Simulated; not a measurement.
# The cluster CdF₂: reading failed and doubtful runs

Aim: try 2 inputs for the cluster CdF₂ as typed, read how each ends, and find what has to change.

The runs use an electronic-structure code, Gaussian basis; the settings change from run to run.

### Step 1. The molecule

The structure was relaxed beforehand with r2SCAN-D4 in a triple-zeta def2 set. Cd takes a core potential in def2 sets; no spin-orbit term is included.

3 atoms, charge 0, spin multiplicity 1.

Atoms are counted from 1 here; the program's logs count them from 0.

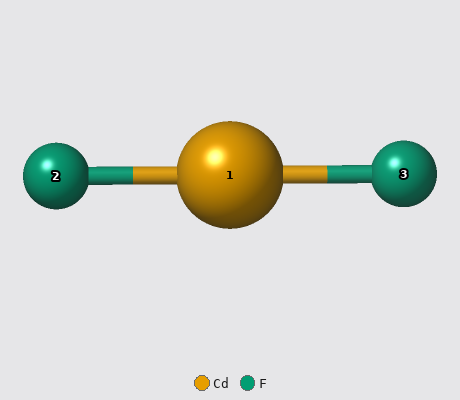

The geometry (cadmium amber, fluorine teal); atoms are numbered from 1 in the order of the file.

### Step 2. Try 1

The input, in.yaml:

```yaml
crystal:
  periodic: [false, false, false]
  atoms:
    - {symbol: Cd, position_ang: [0.000126, 0.000092, 0.000098]}
    - {symbol: F, position_ang: [1.376827, -1.039999, -0.842818]}
    - {symbol: F, position_ang: [0.050126, 0.000092, 0.300098]}
basis:
  gaussian: {orbitals: def2-SVPD}
hamiltonian: {xc: {name: r2SCAN0}, dispersion: d4}
scf: {omitted_lower_state_checks: [starts]}
output: {forces: true}
```

Command:

```bash
> dft run in.yaml --threads 2 --pin off --events-out ev --progress --plain --max-ram 4352MiB
```

Output, shortened:

```text
Functional definition: r2SCAN0
  name "r2SCAN0"
  cite "Bursch, Neugebauer, Ehlert & Grimme, J. Chem. Phys. 156, 134105 (2022) doi:10.1063/5.0086040"
  cite "Furness, Kaplan, Ning, Perdew & Sun, J. Phys. Chem. Lett. 11, 8208 (2020) doi:10.1021/acs.jpclett.0c02405"
  cite "Furness, Kaplan, Ning, Perdew & Sun, J. Phys. Chem. Lett. 11, 9248 (2020) doi:10.1021/acs.jpclett.0c03077"
  parent r2scan
[...]
717 factors; their error is unknown
[...]
a density is far from that of the atoms, so the factors are made again for it
835 factors; integrals over basis functions are off by at most 1.3e-4 eV
mean field -6665.83179634 eV, -244.9648002525 hartree, gradient 7.6e-5 eV, S^2 0.000000; 0 other end points of the search recorded, 0 dependent functions left out
[...]
reference -6665.83180348 eV, -244.9648005147 hartree; 19, 19 occupied and 61, 61 virtual orbitals, 835 factors
Total energy: -6665.84193297 eV, -244.9651727668 hartree
Atom 0 at     0.000126     0.000092     0.000098 Å, force -3918.588286    -8.984310 -23590.162518 eV/Å
Atom 1 at     1.376827    -1.039999    -0.842818 Å, force     1.985623    -1.895261    -4.674032 eV/Å
Atom 2 at     0.050126     0.000092     0.300098 Å, force  3916.602663    10.879571 23594.836550 eV/Å
Dipole moment:    -0.482076     0.407878     0.677394 e Å
Checks for a lower state left out: starts
```

Wall time 4 s (2 threads of Arm Neoverse V2, shared host).

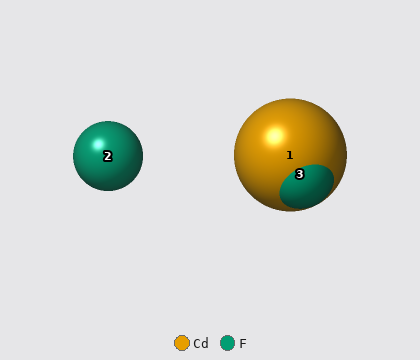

The geometry of this input.

What is wrong: The run converged, but a converged run isn't a right one. One atom was put on top of another. The shortest distance is 0.30 Å (Cd1–F3), against 1.92 Å in the relaxed molecule. Its energy is no property of the relaxed molecule. Cure: restore the atom's position.

### Step 3. Try 2

The input, in.yaml:

```yaml
crystal:
  periodic: [false, false, false]
  atoms:
    - {symbol: Cd, position_ang: [0.000126, 0.000092, 0.000098]}
    - {symbol: F, position_ang: [1.376827, -1.039999, -0.842818]}
    - {symbol: F, position_ang: [-1.376953, 1.039908, 0.842729]}
basis:
  gaussian: {orbitals: def2-SVPD, final_grid: {core_spheres: 1, valence_spheres: 1, degree: 5}}
hamiltonian: {xc: {name: r2SCAN}}
scf: {omitted_lower_state_checks: [starts]}
```

Same command.

Output, shortened:

```text
Functional definition: r2SCAN
  name "r2SCAN"
  cite "Furness, Kaplan, Ning, Perdew & Sun, J. Phys. Chem. Lett. 11, 8208 (2020) doi:10.1021/acs.jpclett.0c02405"
  cite "Furness, Kaplan, Ning, Perdew & Sun, J. Phys. Chem. Lett. 11, 9248 (2020) doi:10.1021/acs.jpclett.0c03077"
  parent r2scan
[...]
682 factors; their error is unknown
[...]
mean field -9973.22769330 eV, -366.5093576323 hartree, gradient 1.4e-5 eV, S^2 0.000000; 0 other end points of the search recorded, 0 dependent functions left out
reference -9973.22769537 eV, -366.5093577085 hartree; 19, 19 occupied and 61, 61 virtual orbitals, 682 factors
Total energy: -9973.22769537 eV, -366.5093577085 hartree
Checks for a lower state left out: starts
```

Run time: 0.8 s. Hardware: 2 threads of Arm Neoverse V2, shared host.

Diagnosis: It ended without an error, which proves nothing about the input. The integration grid is far too coarse. Its energy carries the error of the grid. Fix: drop final_grid and take the default grid.

### Step 4. Summary

| try | level | ended | cause | time |
| --- | --- | --- | --- | --- |
| 1 | r2SCAN0/def2-SVPD | converged | one atom was put on top of another | 4 s |
| 2 | r2SCAN/def2-SVPD | converged | the integration grid is far too coarse | 0.8 s |

In words: 2 converged. The dangerous case is the input that converges on a wrong geometry, charge, spin, basis or grid: often only a look at the input shows it.
